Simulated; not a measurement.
# Formation energy and levels of the vacancy V_O (site 2) in K2MoO4 (C2/m), part 2 of 2

Charge states of V_O (site 2) in K2MoO4 (C2/m), set against the band edges. Model: a cell of 56 host atoms with 1 O taken out.

Place-levels on PBEsol runs: charge-transition levels and formation energies with image-charge correction and potential alignment at the atomic sites.

So far. Step 3 (place-levels, PBEsol): Under PBEsol the gap is 4.33 eV, (+2/+1) 2.99, (+1/0) 2.09, (0/−1) 4.33 (with band filling) eV; the steps are inverted, so the lowest state changes at (+2/0) 2.54 eV.

**5. Placing the levels, r2SCAN**

Level of this step: place-levels on r2SCAN runs: charge-transition levels and formation energies with image-charge correction and potential alignment at the atomic sites.

r2SCAN on the same structure is run to see how far the result rests on the functional, though not on the errors that semilocal functionals share; the sampling changes too, to one point at (¼, ¼, ¼), so differences hold both changes.

File qm1_M1.r2scan/input.yaml:

```yaml
crystal:
  checkpoint: "../qm1_M1.relax.run"
  host: checkpoint
total_charge: -1
basis:
  ecutwfc: 500
  xc_grid: 2
hamiltonian:
  xc: r2scan
kpoints:
  mp_grid: { grid: [1, 1, 1], shift: [0.25, 0.25, 0.25] }
magnetization:
  spin_polarized: true
  initial_magnetization: 1
  spin_locking: { lock_magnetization: hard }
scf:
  occupations: { method: fermi_dirac, width: 0.01 }
  max_iter: 60
output:
  forces: true
  eigenvalues: true
  charged_corrections:
    epsilon: [2.71, 2.75, 2.72]
    static_epsilon: [[6.43, 0.0, -0.24], [0.0, 13.84, 0.0], [-0.24, 0.0, 5.46]]
    defect_position: [0.636566, 0.724673, 0.363434]
  eigenstates: { localisation: true }
  populations: true
  efg: {}
checkpoint:
  write: "../qm1_M1.r2scan.run"
  compress: false
  write_wavefunctions: false
  write_every: 100000
```

Wall time 4.3 min (4 threads of Arm Neoverse V1, shared host); peak memory 4.1 GiB.

File levels.r2scan.yaml:

```yaml
host:
  run: host.r2scan.run
  levels_from: { run: edges.r2scan.run }
states: [qm1_M1.r2scan.run, q0.r2scan.run, qp1_M1.r2scan.run, qp2.r2scan.run]
geometry_from:
  qm1_M1.r2scan.run: qm1_M1.relax.run
  q0.r2scan.run: q0.relax.run
  qp1_M1.r2scan.run: qp1_M1.relax.run
  qp2.r2scan.run: qp2.relax.run
  host.r2scan.run: host.relax.run
chemical_potentials:
  O:
    energy: -565.983079
    dataset: "<sha256 of the dataset>"
```

Launch:

```console
dft place-levels levels.r2scan.yaml -- --threads 4 --pin off --max-ram 7536MiB
```

Numbers of over 12 decimals in the logs are rounded to 6 here.

Output:

```text
[...]
formation energy of charge +2: -0.212 eV with the Fermi level at the valence edge
formation energy of charge +1: +2.727 eV with the Fermi level at the valence edge
formation energy of charge 0: +5.140 eV with the Fermi level at the valence edge
formation energy of charge -1: +9.953 eV with the Fermi level at the valence edge
  edges by r2scan of host.levels_from (edges.r2scan.run), its mesh sampled to repeats of 29.99 Å (the valence edge +0.136 eV and the conduction edge -0.057 eV from those of the host's own run), gap 4.761 eV; the host is sampled to repeats of 9.64 Å
[... the lines on each state left out ...]
```

Wall time 0.31 s (4 threads).

Under r2SCAN the gap is 4.76 eV, (+2/+1) 2.94, (+1/0) 2.41, (0/−1) 4.81 (outside the gap) (with band filling) eV; the steps are inverted, so the lowest state changes at (+2/0) 2.68 eV.

**6. A changed set-up**

The levels are placed again with one choice changed, to see how much they rest on it.

levels.try0.yaml is levels.point.yaml with these lines changed:

```diff
-static_epsilon:
-  - [6.43, 0.0, -0.24]
-  - [0.0, 13.84, 0.0]
-  - [-0.24, 0.0, 5.46]
+static_epsilon: [2.71, 2.75, 2.72]
```

Launch:

```console
dft place-levels levels.try0.yaml -- --threads 4 --pin off --max-ram 7536MiB
```

Output:

```text
[...]
formation energy of charge +2: +1.227 eV with the Fermi level at the valence edge
formation energy of charge +1: +3.274 eV with the Fermi level at the valence edge
formation energy of charge 0: +5.040 eV with the Fermi level at the valence edge
formation energy of charge -1: +9.368 eV with the Fermi level at the valence edge
vertical -1 to 0: no energy, since no alignment is typed
vertical +1 to 0: no energy, since no alignment is typed
vertical +2 to 0: no energy, since no alignment is typed
[...]
[... the lines on each state left out ...]
```

The job ended after 0.53 s (4 threads of Arm Neoverse V1, shared host).

The change: the electronic dielectric constant for relaxed ions.

Levels in eV above the valence top; the changed ones are not the defect's:

|  | gap (eV) | (+2/+1) | (+1/0) | (0/−1) |
| --- | --- | --- | --- | --- |
| changed | 4.33 | 2.05 | 1.77 | 4.33 |
| as set up | 4.33 | 2.99 | 2.09 | 4.33 |

The largest shift is 0.94 eV, band-filling terms included.

**7. Cost and result**

Levels between neighbouring charges, in eV above each run's own valence top:

|  | gap (eV) | (+2/+1) | (+1/0) | (0/−1) | CPU time a state at this stage (restarts are quicker than cold starts) |
| --- | --- | --- | --- | --- | --- |
| PBEsol, 2×2×2 shifted mesh | 4.33 | 2.99 | 2.09 | 4.33 | 9.4 min |
| r2SCAN on PBEsol structures, (¼, ¼, ¼) | 4.76 | 2.94 | 2.41 | 4.81 | 7.9 min |

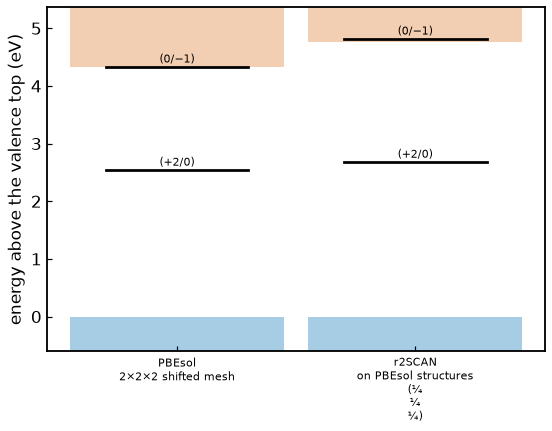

Levels between stable charges at each rung, each against its own band edges (shaded).

**8. Summary of results**

| Item | Value |
| --- | --- |
| gap of the host | 4.33 eV (PBEsol) |
| level (plus 2/plus 1) | 2.99 eV above the valence top, not a change between lowest states |
| level (plus 1/0) | 2.09 eV above the valence top, not a change between lowest states |
| level (0/minus 1) | 4.33 eV above the valence top, at the conduction bottom (4.49 eV above the valence top without the band-filling term) |
| level (plus 2/0) | 2.54 eV above the valence top |
| lowest of the charges placed, just above the valence top (0.02 eV) | +2 |
| lowest of the charges placed, just below the conduction bottom (0.02 eV) | 0 |
| lowest formation energy at mid-gap of the charges run, elemental references | 4.29 eV |

Of the charges placed (−1, 0, +1 and +2), the lowest changes at 2.54 eV (+2/0) above the valence top, in a gap of 4.33 eV. (+2/0) passes over charge +1, which lies 0.45 eV above the two there; a lower structure or spin state of it, if missed, would change that. Charges above +2 were not placed, so these runs say nothing of levels that involve them. States placed: +2 at 0 μB; +1 at 1 μB; 0 at 0 μB; −1 at 1 μB. Other spin states or structures, where not listed, weren't placed. The program finds carriers beyond a band edge of the host and adds a band-filling term at charge −1 (-0.17 eV); steps to such a charge show no bound level, and a defect level inside a band would be read the same way. Going from one point at (¼, ¼, ¼) to a 2×2×2 shifted mesh moves the levels that carry no band-filling term by up to 0.00 eV and formation energies against the elements by up to 0.00 eV; band-filling terms, which differ between samplings, are in these energies. The program doubts the alignment of potentials for at least one state, a sign that the cell is small. Keep in mind: PBEsol makes the gap too small and tends to spread out bound carriers; where a gas molecule sets a chemical potential or the host's formation energy, its binding is uncorrected.

[Logs are printed without paths, hosts, clocks, repeated set-up lines and the standing remarks that a program may print on its own settings, such as how far it seeks lower states.]

[Hosts, paths, dates, database ids (printed as entryN), source tags and the programs' standing remarks are cut or masked in the printed files.]

[Where a table of states has a column of steps, it counts the stored structures, which are thinned; the runs took as many ionic steps or more.]

[A defect's name tells the site on which it was built; relaxed atoms can leave that site.]

[For some hosts the program warned that the k-mesh of the response run may be too coarse for force constants and the static dielectric constant; such warnings are not shown here.]
